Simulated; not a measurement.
# Which axis? Three views of Rb₂KScF₆

Rb₂KScF₆ in the tetragonal space group I4/m, with a = 6.284 Å and c = 9.125 Å. The picture shows the structure after relaxing cell and atoms with PBEsol.

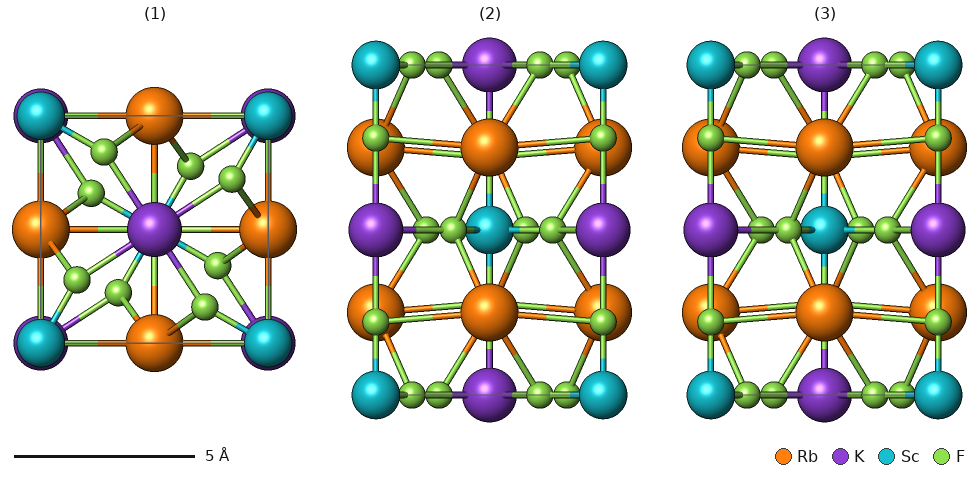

## Exercises

1. Which panel looks down c?

## Answers

1. Panel (1). Down c the outline of a tetragonal cell is a square, 6.28 Å on a side. The other two show rectangles of 6.28 by 9.12 Å.

Atoms that lie behind one another merge in such a view: the 45 balls drawn show at 33 places down a, 33 places down b and 17 places down c.

The run says nothing on whether this crystal structure is the stable one.

Measured cost: 21 s on 4 threads of Arm Neoverse V1, shared host (cell relaxation, PBEsol, KRb2ScF6, 10 atoms, k-mesh 6×6×6, cutoff 420 eV).
